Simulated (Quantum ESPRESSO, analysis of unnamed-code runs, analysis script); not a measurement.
# Where V_O puts its levels in Al2O3 (R-3c) (Quantum ESPRESSO)

At which Fermi levels does V_O in Al2O3 (R-3c) change its charge? Model: a cell of 80 host atoms with 1 O taken out.

Main program and level: Quantum ESPRESSO 7.5; Quantum ESPRESSO plane-wave DFT, PBEsol, GBRV 1.5 PBEsol potentials.

## (1) Set-up

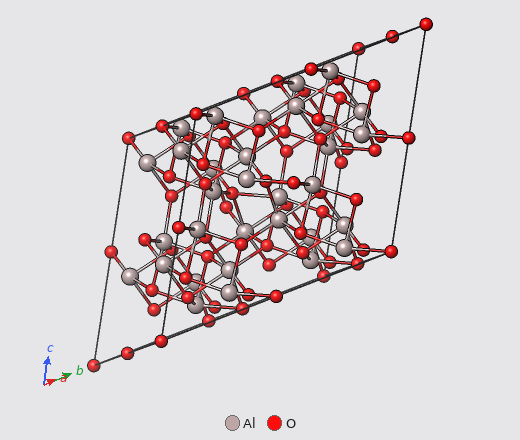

The starting structure, seen slightly off an axis (aluminium light grey, oxygen red). Bonds to atoms that aren't drawn are left out. Some periodic images of atoms are drawn too.

The cell holds 79 atoms: 32 Al and 47 O. Cell: a = 10.256 Å, b = 10.256 Å, c = 10.256 Å, α = 55.4°, β = 55.4°, γ = 55.4°. It derives from Al2O3 (space group R-3c). Nearest the centre at fractional (0.625, 0.278, 0.472): Al2 at 1.86 Å, Al41 at 1.86 Å, Al52 at 1.97 Å, Al53 at 1.97 Å, O79 at 2.52 Å, O16 at 2.52 Å, O57 at 2.62 Å, O18 at 2.62 Å.

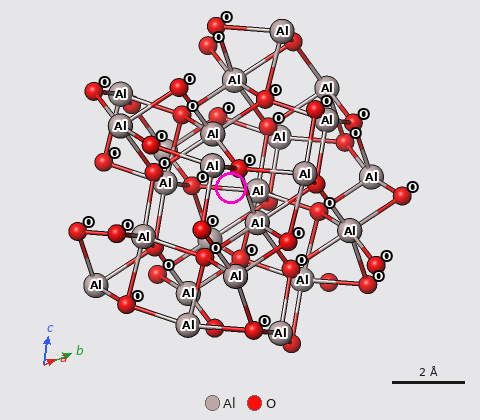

The atoms within 5 Å of the centre. A ring marks the centre wherever it is empty.

Coordinates:

```
CELL_PARAMETERS angstrom
4.76325 2.75006 8.65588
-4.76325 2.75006 8.65588
0.00000 -5.50013 8.65588
ATOMIC_POSITIONS crystal
Al 0.32395 0.32395 0.32395
Al 0.42605 0.42605 0.42605
Al 0.07395 0.07395 0.07395
Al 0.17605 0.17605 0.17605
O 0.22205 0.02795 0.37500
O 0.47205 0.12500 0.27795
O 0.02795 0.37500 0.22205
O 0.37500 0.22205 0.02795
O 0.12500 0.27795 0.47205
O 0.27795 0.47205 0.12500
Al 0.32395 0.32395 0.82395
Al 0.42605 0.42605 0.92605
Al 0.07395 0.07395 0.57395
Al 0.17605 0.17605 0.67605
O 0.22205 0.02795 0.87500
O 0.47205 0.12500 0.77795
O 0.02795 0.37500 0.72205
O 0.37500 0.22205 0.52795
O 0.12500 0.27795 0.97205
O 0.27795 0.47205 0.62500
Al 0.32395 0.82395 0.32395
Al 0.42605 0.92605 0.42605
Al 0.07395 0.57395 0.07395
Al 0.17605 0.67605 0.17605
O 0.22205 0.52795 0.37500
O 0.47205 0.62500 0.27795
O 0.02795 0.87500 0.22205
O 0.37500 0.72205 0.02795
O 0.12500 0.77795 0.47205
O 0.27795 0.97205 0.12500
Al 0.32395 0.82395 0.82395
Al 0.42605 0.92605 0.92605
Al 0.07395 0.57395 0.57395
Al 0.17605 0.67605 0.67605
O 0.22205 0.52795 0.87500
O 0.47205 0.62500 0.77795
O 0.02795 0.87500 0.72205
O 0.37500 0.72205 0.52795
O 0.12500 0.77795 0.97205
O 0.27795 0.97205 0.62500
Al 0.82395 0.32395 0.32395
Al 0.92605 0.42605 0.42605
Al 0.57395 0.07395 0.07395
Al 0.67605 0.17605 0.17605
O 0.72205 0.02795 0.37500
O 0.97205 0.12500 0.27795
O 0.52795 0.37500 0.22205
O 0.87500 0.22205 0.02795
O 0.77795 0.47205 0.12500
Al 0.82395 0.32395 0.82395
Al 0.92605 0.42605 0.92605
Al 0.57395 0.07395 0.57395
Al 0.67605 0.17605 0.67605
O 0.72205 0.02795 0.87500
O 0.97205 0.12500 0.77795
O 0.52795 0.37500 0.72205
O 0.87500 0.22205 0.52795
O 0.62500 0.27795 0.97205
O 0.77795 0.47205 0.62500
Al 0.82395 0.82395 0.32395
Al 0.92605 0.92605 0.42605
Al 0.57395 0.57395 0.07395
Al 0.67605 0.67605 0.17605
O 0.72205 0.52795 0.37500
O 0.97205 0.62500 0.27795
O 0.52795 0.87500 0.22205
O 0.87500 0.72205 0.02795
O 0.62500 0.77795 0.47205
O 0.77795 0.97205 0.12500
Al 0.82395 0.82395 0.82395
Al 0.92605 0.92605 0.92605
Al 0.57395 0.57395 0.57395
Al 0.67605 0.67605 0.67605
O 0.72205 0.52795 0.87500
O 0.97205 0.62500 0.77795
O 0.52795 0.87500 0.72205
O 0.87500 0.72205 0.52795
O 0.62500 0.77795 0.97205
O 0.77795 0.97205 0.62500
```

The host's dielectric constants go in as inputs: (3.30, 3.30, 3.26) along x, y and z for the electrons alone, (9.71, 9.71, 11.85) along x, y and z with the ions, from a response run on this crystal (DFPT, PBEsol, ph.x of Quantum ESPRESSO) at that run's own cell.

The relaxed host is scaled by −0.4 % along all axes; the dielectric constants are those of the unstrained host.

The cell's shortest repeat is 9.5 Å.

## (2) Quantum ESPRESSO: the charge states

Each charge needs its own total energy at its own relaxed structure. These runs start from structures relaxed at a lower cutoff in the same cell. A uniform background keeps charged cells neutral.

Method: Quantum ESPRESSO plane-wave DFT, PBEsol, GBRV 1.5 PBEsol potentials. One state in full; the table below says how the others differ.

pw.in

```
&CONTROL
  calculation = 'relax'
  prefix = 'pwscf'
  outdir = './tmp'
  pseudo_dir = './pseudo'
  tprnfor = .true.
  disk_io = 'low'
  nstep = 70
  forc_conv_thr = 0.00097
  etot_conv_thr = 0.0001
/
&SYSTEM
  ibrav = 0
  nat = 79
  ntyp = 2
  ecutwfc = 40
  ecutrho = 324
  nbnd = 192
  occupations = 'fixed'
  tot_charge = 2
  nosym = .true.
/
&ELECTRONS
  conv_thr = 8d-08
  electron_maxstep = 100
  mixing_beta = 0.5
/
&IONS
  ion_dynamics = 'bfgs'
/
ATOMIC_SPECIES
Al    26.9815 al_pbesol_v1.uspp.F.UPF
O     15.9990 o_pbesol_v1.2.uspp.F.UPF
CELL_PARAMETERS angstrom
   4.7632514146    2.7500645392    8.6558826318
  -4.7632514146    2.7500645392    8.6558826318
   0.0000000000   -5.5001290784    8.6558826318
ATOMIC_POSITIONS crystal
Al     0.3218374841    0.3214472121    0.3211571305
Al     0.3967181998    0.4461584822    0.4182863712
[... 13 atom lines left out ...]
O      0.4790927435    0.1299432595    0.7643823072
[... 1 atom line left out ...]
O      0.3798393339    0.2253752615    0.5265421382
[... 22 atom lines left out ...]
Al     0.8537741175    0.3313648751    0.3035166850
[... 3 atom lines left out ...]
O      0.7178677422    0.0370543272    0.3779812130
[... 1 atom line left out ...]
O      0.5279361196    0.3754687640    0.2287402169
[... 4 atom lines left out ...]
Al     0.5677286661    0.0555891315    0.5843741405
Al     0.6826701016    0.1652832192    0.6940783993
[... 2 atom lines left out ...]
O      0.5326287143    0.3717063349    0.7124836714
O      0.8705581204    0.2231851103    0.5242496955
[... 6 atom lines left out ...]
O      0.7226333535    0.5210385609    0.3741029707
[... 14 atom lines left out ...]
O      0.7713610473    0.9852940906    0.6197103350
K_POINTS crystal
1
0.25 0.25 0.25 1.0
```

pp_potential.in

```
&INPUTPP
  prefix = 'pwscf'
  outdir = './tmp'
  filplot = 'potential.dat'
  plot_num = 11
/
&PLOT
  nfile = 1
  filepp(1) = 'potential.dat'
  iflag = 3
  output_format = 6
  fileout = 'potential.cube'
/
```

The run is started by

```bash
$ OMP_NUM_THREADS=1 mpirun -n 4 pw.x -in pw.in > pw.out
$ OMP_NUM_THREADS=1 mpirun -n 4 pp.x -in pp_potential.in > pp_potential.out
```

What it wrote:

```text
[shortened: banners, details of potentials and solvers, and blank lines are left out]
     one sub-group per band group will be used
     scalapack distributed-memory algorithm (size of sub-group:  2*  2 procs)
     bravais-lattice index     =            0
     lattice parameter (alat)  =      19.3801  a.u.
     unit-cell volume          =    4590.9821 (a.u.)^3
     number of atoms/cell      =           79
     number of atomic types    =            2
     number of electrons       =       376.00
     number of Kohn-Sham states=          192
     kinetic-energy cutoff     =      40.0000  Ry
     charge density cutoff     =     324.0000  Ry
     scf convergence threshold =      8.0E-08
     mixing beta               =       0.5000
     number of iterations used =            8  plain     mixing
     energy convergence thresh.=      1.0E-04
     force convergence thresh. =      9.7E-04
     Exchange-correlation= SLA  PW   PSX  PSC
                           (   1   4  10   8   0   0   0)
     nstep                     =           70
     crystal axes: (cart. coord. in units of alat)
               a(1) = (   0.464457   0.268155   0.844022 )
               a(2) = (  -0.464457   0.268155   0.844022 )
               a(3) = (   0.000000  -0.536309   0.844022 )
     PseudoPot. # 1 for Al read from file:
     al_pbesol_v1.uspp.F.UPF
     Pseudo is Ultrasoft + core correction, Zval =  3.0
[...]
PseudoPot. # 2 for O  read from file:
     o_pbesol_v1.2.uspp.F.UPF
     Pseudo is Ultrasoft + core correction, Zval =  6.0
[...]
atomic species   valence    mass     pseudopotential
     Al                3.00    26.98150     Al( 1.00)
[...]
k = 0.0000 0.0000 0.2962 ( 19572 PWs)   bands (ev):
   -11.6189 -11.1094 -10.7474 -10.6749 -10.5978 -10.5756 -10.5270 -10.5142
[...]
highest occupied, lowest unoccupied level (ev):     7.4322   11.1184
!    total energy              =   -1740.19346228 Ry
     estimated scf accuracy    <          6.0E-09 Ry
[...]
convergence has been achieved in  10 iterations
     Forces acting on atoms (cartesian axes, Ry/au):
     atom    1 type  1   force =    -0.00006251    0.00001499   -0.00000397
[...]
Total force =     0.008942     Total SCF correction =     0.000089
[...]
number of scf cycles    =   1
     number of bfgs steps    =   0
     energy             new  =   -1740.1934622781 Ry
     new trust radius        =       0.0020236655 bohr
[...]
ATOMIC_POSITIONS (crystal)
Al               0.3218344115        0.3214510844        0.3211560883
[...]
Self-consistent Calculation
[...]
k = 0.0000 0.0000 0.2962 ( 19572 PWs)   bands (ev):
   -11.6180 -11.1084 -10.7459 -10.6733 -10.5963 -10.5740 -10.5254 -10.5129
[...]
highest occupied, lowest unoccupied level (ev):     7.4313   11.1119
!    total energy              =   -1740.19356410 Ry
[...]
convergence has been achieved in   6 iterations
     Forces acting on atoms (cartesian axes, Ry/au):
     atom    1 type  1   force =     0.00007695    0.00002473    0.00002036
[...]
Total force =     0.002689     Total SCF correction =     0.000026
[...]
bfgs converged in   3 scf cycles and   2 bfgs steps
[...]
End of BFGS Geometry Optimization
     Final energy             =   -1740.1935640974 Ry
[...]
ATOMIC_POSITIONS (crystal)
Al               0.3218420804        0.3214453004        0.3211602733
[...]
JOB DONE.
```

Elapsed: 2.8 min, on 4 MPI ranks of Arm Neoverse V1, shared host; peak memory 1.8 GiB; 11 min of CPU time.

The runs, on 4 MPI ranks of Arm Neoverse V1, shared host:

```tsv
charge	moment held (μB)	k-points	occupations	outcome	force calls	largest force component (eV/Å)	time
+2	no spin	one point at (¼, ¼, ¼)	fixed	converged	3	0.016	2.8 min
0	no spin	one point at (¼, ¼, ¼)	fixed	converged	3	0.012	2.7 min
+1	1	one point at (¼, ¼, ¼)	fixed	converged	3	0.012	6.3 min
```

## (3) Corrections and levels

A charged cell interacts with its periodic copies and the background. The energy of a point charge, screened by the host's static dielectric constant, removes the leading part. The potential at far atoms (Gaussian weight of 0.7 Å), less the host's and less the model's, gives a shift, which enters times the charge.

The host is the defect-free supercell at the same k-points; band edges come from the unit cell, dense mesh. Chemical potentials: Al (fcc) and O (O2 molecule), in the same program.

Quantum ESPRESSO, by state, in eV:

```tsv
charge	moment (μB)	energy over the host, electrons at the valence top	point-charge term	shift at far sites	its spread	correction
+2	0	437.681	0.912	-0.201	0.082	0.509
0	0	443.257	0.000	-0.107	0.018	0.000
+1	1	440.448	0.228	-0.155	0.035	0.073
```

Potentials at atomic sites for charge +2, some of the atoms:

```tsv
atom	distance from the model charge, at the starting site (Å)	potential less the host's (eV)	point-charge model (eV)
Al2	2.134	-0.571	-0.411
O79	2.420	-0.115	-0.252
O47	2.661	-0.165	-0.216
O46	2.865	-0.132	-0.102
Al63	3.572	-0.040	0.036
O7	3.891	-0.564	0.073
Al32	4.189	-0.121	0.110
Al13	4.328	-0.001	0.109
O8	4.506	-0.124	0.124
O27	4.590	0.000	0.146
O19	4.744	0.021	0.114
O17	4.816	-0.038	0.139
O69	5.045	-0.036	0.152
O68	5.116	-0.009	0.117
Al24	5.278	-0.033	0.183
O75	5.388	-0.166	0.151
```

Levels between the charges obtained, the lowest state of each, in eV from the valence top:

```tsv
level	corrected	uncorrected
(+2/+1)	2.332	2.767
(+1/0)	2.736	2.809
```

Limit set by the element alone; other compounds of these elements are not counted. Chemical potentials from the elements' reference states: Al 0.00 eV, O -5.17 eV. Formation energy by charge state (Al-rich; gap 6.12 eV):

```tsv
charge	at valence top (eV)	at conduction bottom (eV)	correction included (eV)
+2	-3.43	8.81	0.51
+1	-1.10	5.02	0.07
0	1.64	1.64	0.00
```

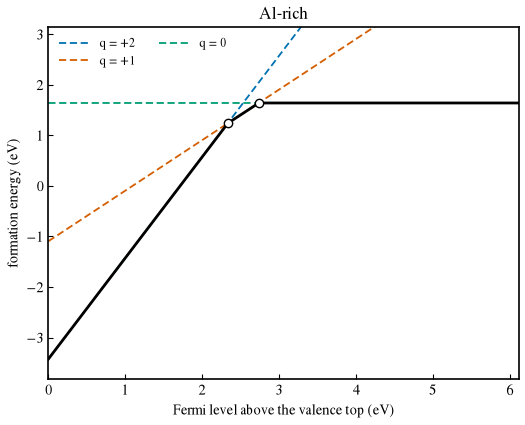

Formation energy against Fermi level; the thick line follows the lowest charge state and circles mark the transition levels.

Limit set by the element alone; other compounds of these elements are not counted. Chemical potentials from the elements' reference states: O 0.00 eV, Al -7.75 eV. Formation energies (O-rich), with the Fermi level at the valence top and at the conduction bottom (gap 6.12 eV):

```tsv
charge	at valence top (eV)	at conduction bottom (eV)	correction included (eV)
+2	1.74	13.97	0.51
+1	4.07	10.19	0.07
0	6.81	6.81	0.00
```

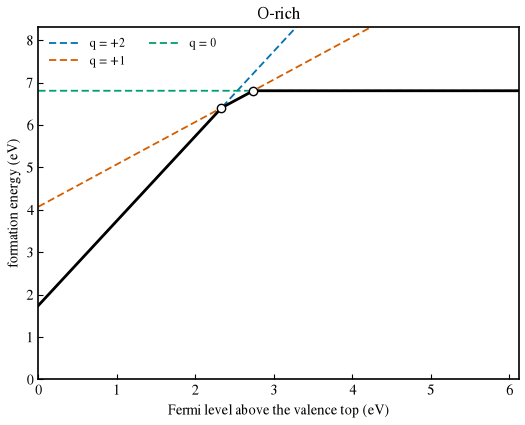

Formation energy against Fermi level; the thick line follows the lowest charge state and circles mark the transition levels.

## (4) Outcome

| Property | Result |
| --- | --- |
| gap of the host | 6.12 eV |
| level (plus 2/plus 1) | 2.33 eV above the valence top |
| level (plus 1/0) | 2.74 eV above the valence top |
| formation energy at charge plus 2, Fermi level at the valence top, the exchanged atoms from their elements | 1.74 eV |
| formation energy at charge plus 1, Fermi level at the valence top, the exchanged atoms from their elements | 4.07 eV |
| formation energy at charge 0, Fermi level at the valence top, the exchanged atoms from their elements | 6.81 eV |

In words: With Quantum ESPRESSO, V_O has (+2/+1) at 2.33 and (+1/0) at 2.74 eV above the valence top, in a gap of 6.12 eV (charges 0 to +2 were run). The largest correction, 0.509 eV at charge +2, is 0.912 eV from the point charge and -0.403 eV from the shift. The cell is strained by -0.35 % along each axis, and the dielectric constants are those of the unstrained crystal. The potential shift scatters over the far sites; times the charge that is up to 0.16 eV, a measure of how far the corrections hold. Under Al-rich conditions the lowest formation energy of the charges run is negative for Fermi levels from 0.00 to 1.71 eV. The elemental reference is the O2 molecule, taken at 0 K, with no correction of the binding and no zero-point energy. Keep in mind: one k-point off the zone centre stands for the whole zone; PBEsol makes the gap too small and tends to spread out bound carriers.

[Logs are printed without paths, hosts, clocks, repeated set-up lines and the standing remarks that a program may print on its own settings, such as how far it seeks lower states.]

[Hosts, paths, dates, database ids (printed as entryN), source tags and the programs' standing remarks are cut or masked in the printed files.]

[Where a table of states has a column of steps, it counts the stored structures, which are thinned; the runs took as many ionic steps or more.]

[For some hosts the program warned that the k-mesh of the response run may be too coarse for force constants and the static dielectric constant; such warnings are not shown here.]
